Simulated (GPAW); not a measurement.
# Dielectric function of BN

Qingsongite (BN), space group F4̄3m (No. 216); a = 3.615 Å. The run used PBE in GPAW, in the random-phase approximation with local fields, on a mesh of 27 × 27 × 27 k-points, with Lorentzian lines of 0.24 eV full width, widened afterwards by a Gaussian of 0.33 eV to dampen the ripples of the k-mesh.

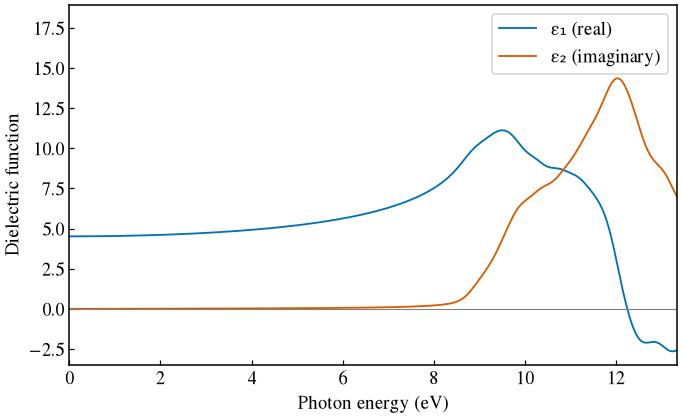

The curve of ε₁ starts from ε∞ = 4.52, which gives a refractive index of 2.13 for light well below the gap. ε₂ is largest at 12.1 eV, where it reaches 14.4. ε₁ turns negative at 12.2 eV. The smallest vertical gap on the mesh is 8.80 eV.

Weak waves in the curves can still stem from the k-mesh. Excitons are missing, so measured absorption is stronger near its onset. The smallest gap of all, 4.42 eV on the mesh, is indirect; the weak absorption that sets in there needs phonons and is missing here. PBE as a rule gives too small gaps, so direct absorption probably starts at a higher energy in the real crystal.

Values given without a source come from calculations.

Wall times in the study that this comes from, which may hold more runs than are used here (GPAW, PBE, BN, 2 atoms, cutoff 550 eV), all on 1 thread of Arm Neoverse V1, shared host:

| run | k-mesh | local-field cutoff | wall time |
| --- | --- | --- | --- |
| SCF | 11×11×11 | – | 5 s |
| states at fixed density | 27×27×27 | – | 58 s |
| dielectric function | 27×27×27 | 70 eV | 9.5 s |

Each time is that of one step. Some steps read the files of earlier runs, which need not all be listed here.
